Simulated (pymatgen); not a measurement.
# MgCr₂O₄: X-ray and neutron lines compared

MgCr₂O₄ in the tetragonal space group I4₁/amd; a = 5.892 Å and c = 8.317 Å. The two patterns below are simulations from the same structure, for Cu Kα radiation (1.5418 Å) and neutrons of 1.1545 Å (without magnetic scattering). The axis Q = 4π sin θ/λ doesn’t depend on the wavelength, so lines of the same planes stand at the same place.

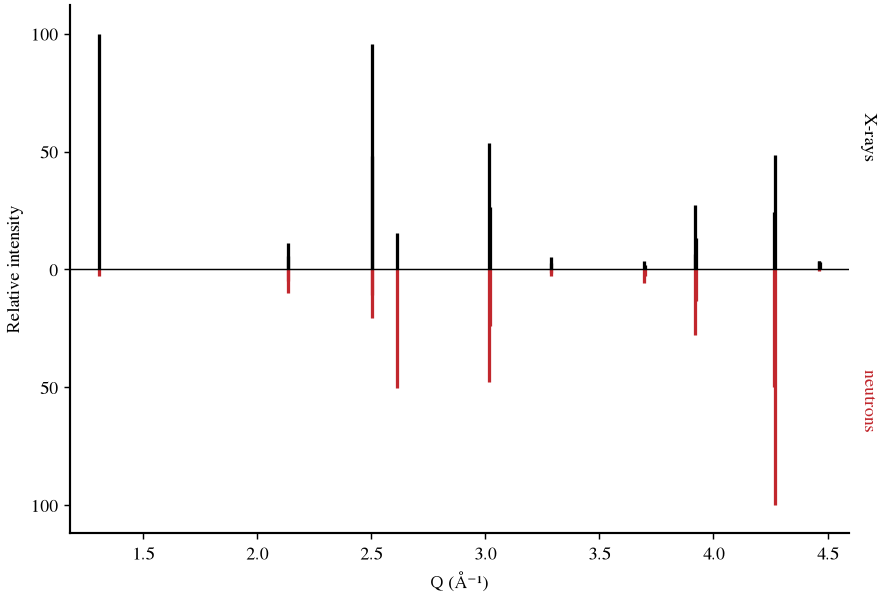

In the range that both cover, (101) (d = 4.808 Å) is the strongest line with X-rays and (224) (d = 1.472 Å) with neutrons. (224) goes from 48 % with X-rays to 100 % with neutrons. (101) goes from 100 % with X-rays to 3 % with neutrons. X-rays scatter from electrons, so Cr with 24 of them outweighs O with 8, and the atoms' scattering falls off towards high Q. Neutrons scatter from nuclei, without such a fall-off, and with scattering lengths that have nothing to do with the number of electrons: 3.6 fm for Cr, 5.4 fm for Mg and 5.8 fm for O. The X-ray pattern was computed with B factors of 0.7 to 0.9 Å², the neutron pattern with the atoms at rest. Both patterns are scaled to their strongest line in the range shown; lines under about 0.5 % are missing.

What the underlying runs cost (pymatgen, MgCr2O4), all on 1 thread of Arm Neoverse N1, shared host:

| run | wall time |
| --- | --- |
| X-ray powder pattern | 2 s |
| neutron powder pattern | 2 s |
